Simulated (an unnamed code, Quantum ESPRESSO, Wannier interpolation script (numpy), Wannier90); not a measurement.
# Spin Hall response of MoP, part 2 of 3

Wanted: a Wannier model of MoP with spin–orbit coupling and its spin Hall conductivity.

Quantum ESPRESSO and Wannier90; PBEsol, plane waves, spinors with spin–orbit coupling; Wannier interpolation.

So far. Step 2 (The state with spin–orbit coupling): The run, held to time reversal, converged; its Fermi energy lies at 17.31 eV on this program's zero.

### 7. Check of the interpolation

Level of this step: PBEsol plane-wave DFT on spinors with spin-orbit coupling, PseudoDojo norm-conserving fully relativistic potentials; Wannier interpolation (Wannier90).

Before any sum the model is held against the path.

Contents of w.win:

```
(the same file with)
geninterp = true
```

The run is started by

```
$ OMP_NUM_THREADS=1 postw90.x w > geninterp.out
```

What it wrote:

```text
[excerpt: banners, tables of k-points and intermediate centres left out]
                                    SYSTEM
                                    ------
                              Lattice Vectors (Ang)
                    a_1     3.223000   0.000000   0.000000
                    a_2    -1.611500   2.791200   0.000000
                    a_3     0.000000   0.000000   3.191000
                   Unit Cell Volume:      28.70635  (Ang^3)
                        Reciprocal-Space Vectors (Ang^-1)
                    b_1     1.949483   1.125535  -0.000000
                    b_2     0.000000   2.251070   0.000000
                    b_3     0.000000  -0.000000   1.969033
 *----------------------------------------------------------------------------*
 |   Site       Fractional Coordinate          Cartesian Coordinate (Ang)     |
 +----------------------------------------------------------------------------+
 | mo   1   0.00000   0.00000   0.00000   |    0.00000   0.00000   0.00000    |
 | p    1   0.33333   0.66667   0.50000   |   -0.00000   1.86080   1.59550    |
 *----------------------------------------------------------------------------*
 *-------------------------------- POSTW90 -----------------------------------*
 |  Number of Wannier Functions               :                26             |
 |  Number of electrons per state             :                 1             |
 |  Scissor shift applied to conduction bands :             0.000             |
 |  Number of valence bands                   :       not defined             |
 |  Fermi energy (eV)                         :             0.000             |
 |  Output verbosity (1=low, 5=high)          :                 1             |
 |  Timing Level (1=low, 5=high)              :                 1             |
[... cut ...]
 *----------------------------------------------------------------------------*
 *----------------------------------------------------------------------------*
 *------------------------Generic Band Interpolation--------------------------*
 |  Compute Properties at given k-points      :                 T             |
 |  Calculate band gradients                  :                 F             |
 |  Write data into a single file             :                 T             |
 *----------------------------------------------------------------------------*
 *---------------------------------- K-MESH ----------------------------------*
 +----------------------------------------------------------------------------+
 |                    Distance to Nearest-Neighbour Shells                    |
 |                    ------------------------------------                    |
 |          Shell             Distance (Ang^-1)          Multiplicity         |
 |          -----             -----------------          ------------         |
 +----------------------------------------------------------------------------+
 | The b-vectors are chosen automatically                                     |
 | The following shells are used:                       1,  2                 |
 +----------------------------------------------------------------------------+
 |                        Shell   # Nearest-Neighbours                        |
 |                        -----   --------------------                        |
 |                          1               6                                 |
 |                          2               2                                 |
 +----------------------------------------------------------------------------+
 | Completeness relation is fully satisfied [Eq. (B1), PRB 56, 12847 (1997)]  |
 +----------------------------------------------------------------------------+
 |                  b_k Vectors (Ang^-1) and Weights (Ang^2)                  |
 |                  ----------------------------------------                  |
 |            No.         b_k(x)      b_k(y)      b_k(z)        w_b           |
 |            ---        --------------------------------     --------        |
 +----------------------------------------------------------------------------+
 |                           b_k Directions (Ang^-1)                          |
 |                           -----------------------                          |
 |            No.           x           y           z                         |
 |            ---        --------------------------------                     |
 +----------------------------------------------------------------------------+
 Reading restart information from file w.chk :
 written on   at 21:19:44 ... done
 *---------------------------------------------------------------------------*
 |                      Generic Band Interpolation routines                  |
 *---------------------------------------------------------------------------*
 |                                All done.                                  |
 *---------------------------------------------------------------------------*
 *===========================================================================*
 *===========================================================================*
 All done: postw90 exiting
```

Wannier model against the run's bands. Electronic bands along the path, in eV, zero at the Fermi level; # counts the bands kept:

```
point     #7     #8     #9    #10   #11   #12   #13   #14
    Γ  -0.71  -0.71   0.21   0.21  0.31  0.31  5.25  5.25
    M  -1.30  -1.30  -0.45  -0.45  1.67  1.67  2.47  2.47
    K  -1.57  -1.50  -0.16  -0.01  0.57  0.59  0.64  0.78
    Γ  -0.71  -0.71   0.21   0.21  0.31  0.31  5.25  5.25
    A  -1.78  -1.78  -1.64  -1.64  1.29  1.29  2.90  2.90
    L  -1.03  -1.03   1.44   1.44  1.81  1.81  4.05  4.05
```

The same for DFT:

```
point     #7     #8     #9    #10   #11   #12   #13   #14
    Γ  -0.71  -0.71   0.21   0.21  0.31  0.31  4.11  4.11
    M  -1.28  -1.28  -0.45  -0.45  1.69  1.69  2.34  2.34
    K  -1.59  -1.51  -0.17  -0.02  0.63  0.65  0.69  0.85
    Γ  -0.71  -0.71   0.21   0.21  0.31  0.31  4.11  4.11
    A  -1.78  -1.78  -1.64  -1.64  1.29  1.29  2.90  2.90
    L  -1.09  -1.09   1.41   1.41  1.80  1.80  3.54  3.54
```

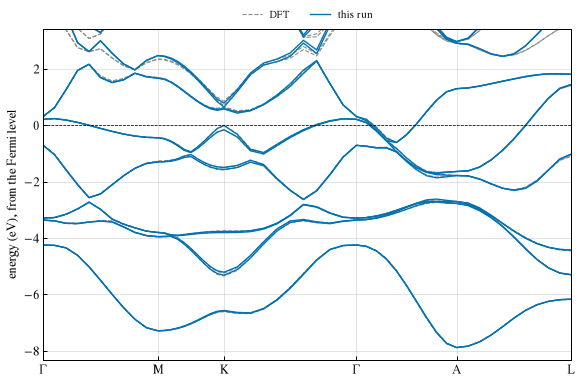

Electronic bands along the path; dashed: DFT.

Numbers from this step:

```
miss along the path near the Fermi energy, r.m.s.  : 0.0168 eV
miss along the path near the Fermi energy, largest : 0.0685 eV
```

### 8. Sums over the zone

The spin Berry curvature peaks sharply where spin–orbit coupling splits states near the Fermi energy, so the sum is repeated on finer meshes, and a temperature smooths the occupation step.

A script takes Wannier90's subspace and gauge as they are, with no iterations of its own, and reads the exact spin matrices. Pairs of states closer than 0.02 eV are damped in the spin and orbital sums (the key broadening serves the optics alone). Meshes are rounded to multiples of the Wannier mesh, and the results are averaged over the point group, which imposes its zeros and equalities. 

Contents of berry.in:

```
seed = w
model = wannier90
reduce_mesh = true
fermi_energy = 17.31387
temperature = 300
threads = 2
electrons = 11
meshes = 30 30 24  60 60 48  95 95 76
outer_window = 3.17 49.8
frozen_window = 3.17 20.31
broadening = 0.2
plane = -0.0 -0.5 -0.5  0 1 0  0 0 1
plane_points = 61
node_window = 0.2
node_mesh = 14
```

The run is started by

```
$ python berry.py berry.in
```

What it wrote:

```text
Wannier interpolation of Berry-phase quantities

 bands 54, functions 26, k-points 100 (5 5 4), neighbours 8
 states in the outer window: 50 to 52; frozen: 14 to 18
 subspace: Omega_I = 23.8897 A^2 [...]; least singular value of the projections 1.12e-01; [...]; share on the trial orbitals 0.9555
 total spread 42.3542 A^2
   n      centre (A)                     spread (A^2)
   1    0.0000    0.0000    0.0000     2.6254
   2    0.0000    0.0000    0.0000     2.6254
   3    0.0000    0.0000    0.0000     2.7116
   4    0.0000    0.0000    0.0000     2.7116
   5    0.0000    0.0668    0.0000     2.6455
   6    0.0000    0.0668    0.0000     2.6455
[...]
sums are averaged over 24 operations of the point group (12 with time reversal)
 Fermi level of the model for 11 electrons at 300 K: 17.2775 eV (-36 meV from the typed one)
 model ready after 11 s

 anomalous Hall conductivity at the Fermi level (S/cm)
   mesh            T = 0: yz          zx          xy    |  T: yz          zx          xy       seconds   points summed
   30   30   24          0.0         0.0         0.0  |         0.0         0.0         0.0      23.7     21600
   60   60   48          0.0         0.0         0.0  |         0.0         0.0         0.0      14.5     13300
   95   95   76          0.0         0.0         0.0  |         0.0         0.0         0.0      43.4     40000
 mesh 30 30 24: spin Hall z:xy x:yz y:zx     281.1     237.4     118.9; orbital    2069.9    2603.7    3483.1; Nernst   0.000   0.000   0.000
 mesh 60 60 48: spin Hall z:xy x:yz y:zx     268.7     236.9      95.7; orbital    2086.5    2600.4    3482.1; Nernst   0.000   0.000   0.000
 mesh 95 95 76: spin Hall z:xy x:yz y:zx     263.1     242.0      82.8; orbital    2087.9    2600.0    3482.4; Nernst   0.000   0.000   0.000
 largest part removed by the averaging on the shifted mesh 30 30 24 (noise of model and mesh): ahc 1, shc 9, ohc 9

 at the Fermi level, T = 300 K: states below 11.000, density of states 0.779 /eV a cell
[...]
plasma energies xx yy zz (eV):    5.181    5.181    6.024
[...]
spin Hall conductivity ((hbar/e) S/cm); rows current, columns field
   x         0.0        0.0        0.0
             0.0        0.0      242.0
             0.0      -82.8        0.0
   y         0.0        0.0     -242.0
             0.0        0.0        0.0
            82.8        0.0        0.0
   z         0.0      263.1        0.0
          -263.1        0.0        0.0
             0.0        0.0        0.0
 orbital (atom-centred) Hall conductivity ((hbar/e) S/cm); rows current, columns field
   x         0.0        0.0        0.0
             0.0        0.0     2600.0
             0.0    -3482.4        0.0
   y         0.0        0.0    -2600.0
             0.0        0.0        0.0
          3482.4        0.0        0.0
   z         0.0     2087.9        0.0
         -2087.9        0.0        0.0
             0.0        0.0        0.0
[...]
curvature map on 61 x 61 points: largest |Omega| x y z (A^2)       12.5        0.0        0.0

 touching points of neighbouring bands within 0.2 eV: 7 found (2 s; the search isn't exhaustive)
    k (fractional)              lower band  E-EF (eV)  Chern number
   0.0001  -0.0001   0.2829       13      -0.057 line or unresolved
  -0.1241   0.1242   0.0000       11       0.180 line or unresolved
   0.1244  -0.1245   0.0000       11       0.180 line or unresolved
   0.1996  -0.1996   0.0000       11       0.033 line or unresolved
  -0.1997   0.1997   0.0000       11       0.033 line or unresolved
   0.2899  -0.2898   0.0000       11      -0.163 line or unresolved
  -0.2905   0.2905   0.0000       11      -0.164 line or unresolved

 done after 99 s
```

The job ended after 99 s (2 threads; peak memory 0.29 GiB; 3.1 min of CPU time).

Counting electrons on the dense mesh moves the Fermi energy by -36 meV from the typed one; the mesh and smearing of the self-consistent run and the miss of the model all enter. All sums of the script use the moved value.

The model follows the run's bands within 1.5 eV of the Fermi energy to 17 meV r.m.s. and 68 meV at worst, inside the 50 and 400 meV that were set as limits.

On the meshes from coarse to fine the spin Hall component z:xy at 300 K reads 281, 269 and 263 (hbar/e) S/cm. The last step changes it by about 2 %, so at the Fermi energy the sum has settled for this model.

T = 300 K, mesh [95, 95, 76]. The spin Hall conductivity by shift of the Fermi energy, zero at the neutral filling; values in (hbar/e) S/cm:

```
shift of the Fermi energy (eV)   z:xy   x:yz   y:zx
                          -1.4  -87.3   -284   -253
                          -1.2  -3.80   -426   -269
                          -1.0   55.1   -140   -173
                          -0.8    110    240    250
                          -0.6   97.0    324    263
                          -0.4    172    381    255
                          -0.2    218    293    180
                           0.0    263    242   82.8
                           0.2    337    212   -5.3
                           0.4    328    191  -57.3
                           0.6    257    108  -44.7
                           0.8    108   32.7  -82.8
                           1.0   16.1   21.6  -90.2
                           1.2   -222   8.40  -47.5
                           1.4  -46.6  -18.7   51.1
```

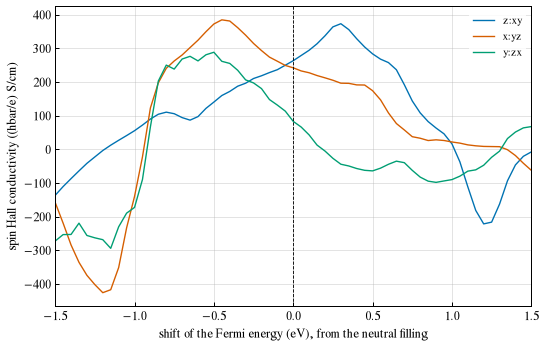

Spin Hall conductivity against shift of the Fermi energy.

The orbital current is built from atom-centred L of all projected shells; its size, and at times its sign, hang on that choice and on the model.

T = 300 K, mesh [95, 95, 76]. Table of orbital Hall conductivity by shift of the Fermi energy, zero at the neutral filling; values in (hbar/e) S/cm:

```
shift of the Fermi energy (eV)  z:xy  x:yz  y:zx
                          -1.4  3170  2883  2865
                          -1.2  3169  3115  3059
                          -1.0  3118  3314  3209
                          -0.8  3003  3260  3318
                          -0.6  2789  3175  3411
                          -0.4  2556  2988  3455
                          -0.2  2304  2732  3487
                           0.0  2088  2600  3482
                           0.2  1865  2530  3460
                           0.4  1735  2482  3459
                           0.6  1567  2429  3583
                           0.8  1010  2372  4103
                           1.0   827  2291  4316
                           1.2   658  2141  4528
                           1.4   321  1887  5080
```

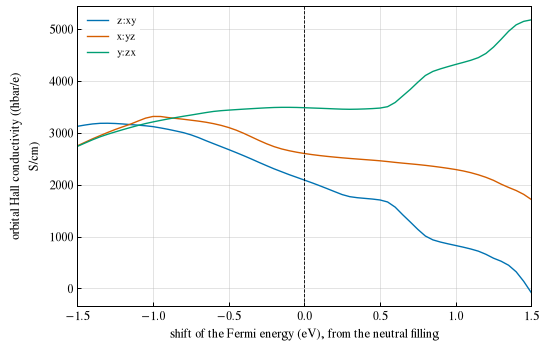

Orbital Hall conductivity against shift of the Fermi energy.

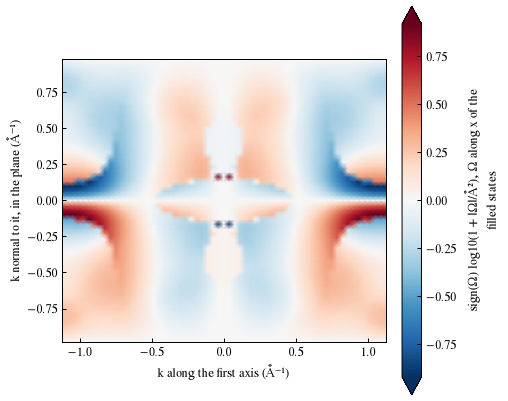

Sign(Ω) log10(1 + |Ω|/Å²), Ω along x of the filled states over k along [0.0, 1.0, 0.0] and k along [0.0, 0.0, 1.0].

Touching points found near the Fermi energy:

```
     k1        k2      k3  lower band of the model  E - EF (eV)  Chern number (0: line or unresolved)
1.00e-4  -1.00e-4  0.2829                       13       -0.057                                     0
-0.1241    0.1242       0                       11         0.18                                     0
 0.1244   -0.1245       0                       11         0.18                                     0
 0.1996   -0.1996       0                       11        0.033                                     0
-0.1997    0.1997       0                       11        0.033                                     0
 0.2899   -0.2898       0                       11       -0.163                                     0
-0.2905    0.2905       0                       11       -0.164                                     0
```

[end of part 2 of 3]

[Logs and program files are shortened in this print: banners, set-up blocks, solver, clock and traceback lines can be left out without a mark of their own.]

[Logs are printed without paths, hosts, clocks, repeated set-up lines and the standing remarks that a program may print on its own settings, such as how far it seeks lower states.]

[Hosts, paths, dates, database ids (printed as entryN), source tags and the programs' standing remarks are cut or masked in the printed files.]

[Where a cell is said to come from a database of computed structures, the database is the Materials Project.]

[Lattice constants of own cells that a recipe calls measured were typed without a cited source.]

[This study's Quantum ESPRESSO runs used version 7.5.]
